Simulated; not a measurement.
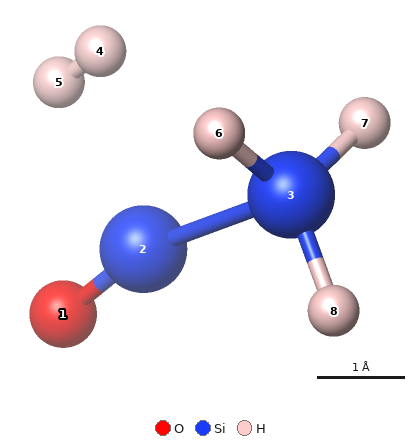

**Figure 1.** The structure as given in the input (ball-and-stick view, seen at a tilt; atoms are numbered from 1 in the order of the input).

Single-point calculation, with input and output: Si₂H₅O (charge +1)

Si₂H₅O, charge +1, computed with RKS r2SCAN-D4/def2-TZVPP.

The geometry comes from this level: PBE0-D4/def2-TZVP.

Input file:
```yaml
crystal:
  periodic: [false, false, false]
  atoms:
    - {symbol: O, position_ang: [-1.782698, 0.741447, -1.238806]}
    - {symbol: Si, position_ang: [-0.643603, 0.267110, -0.397754]}
    - {symbol: Si, position_ang: [0.820202, -1.009045, 1.049111]}
    - {symbol: H, position_ang: [1.009429, 1.955982, -0.483137]}
    - {symbol: H, position_ang: [0.445275, 2.217852, -0.922696]}
    - {symbol: H, position_ang: [0.964001, -0.048425, 2.160926]}
    - {symbol: H, position_ang: [1.979758, -1.164935, 0.148676]}
    - {symbol: H, position_ang: [-0.040350, -2.187648, 1.268576]}
basis:
  gaussian: {orbitals: def2-TZVPP}
total_charge: 1
hamiltonian: {xc: r2scan, dispersion: d4}
```

Launch command:
```bash
dft run in.yaml --threads 2 --pin off --events-out ev --progress --plain --max-ram 4352MiB
```

What the program printed:
```
Functional definition: r2SCAN
  name "r2SCAN"
  cite "Furness, Kaplan, Ning, Perdew & Sun, J. Phys. Chem. Lett. 11, 8208 (2020) doi:10.1021/acs.jpclett.0c02405"
  cite "Furness, Kaplan, Ning, Perdew & Sun, J. Phys. Chem. Lett. 11, 9248 (2020) doi:10.1021/acs.jpclett.0c03077"
  parent r2scan
  parameter k0 = 0.174
  parameter k1 = 0.065
  parameter a1 = 4.9479
  exchange = r2scan_x(k0 = k0, k1 = k1, a1 = a1)
  correlation = r2scan_c
1022 factors; their error is unknown
mean field evaluation 1: about -17855.0035 eV, gradient 1.0e2 eV
mean field evaluation 2: about -17641.1161 eV, gradient 2.0e2 eV
mean field evaluation 4: about -17871.9021 eV, gradient 2.3e1 eV
mean field evaluation 8: about -17873.1193 eV, gradient 7.9e-2 eV
mean field evaluation 16: about -17873.0825 eV, gradient 6.5e-5 eV
mean field -17873.08248048 eV, -656.8236663473 hartree, gradient 6.5e-5 eV, S^2 0.000000; 0 other end points of the search recorded, 0 dependent functions left out
reference -17873.08249363 eV, -656.8236668305 hartree; 20, 20 occupied and 165, 165 virtual orbitals, 1022 factors
Total energy: -17873.11174817 eV, -656.8247419150 hartree
```

Results in brief:

```csv
quantity,value
outcome,converged
total energy,−17873.1117 eV
mean-field energy,−17873.0825 eV
dispersion energy,−0.0293 eV
SCF solution under orbital rotations,stable
hardware,"2 threads of Arm Neoverse V1, 23 GiB of memory available, shared host"
wall time,3.6 s (CPU time 6.7 s)
peak memory,0.21 GiB
```
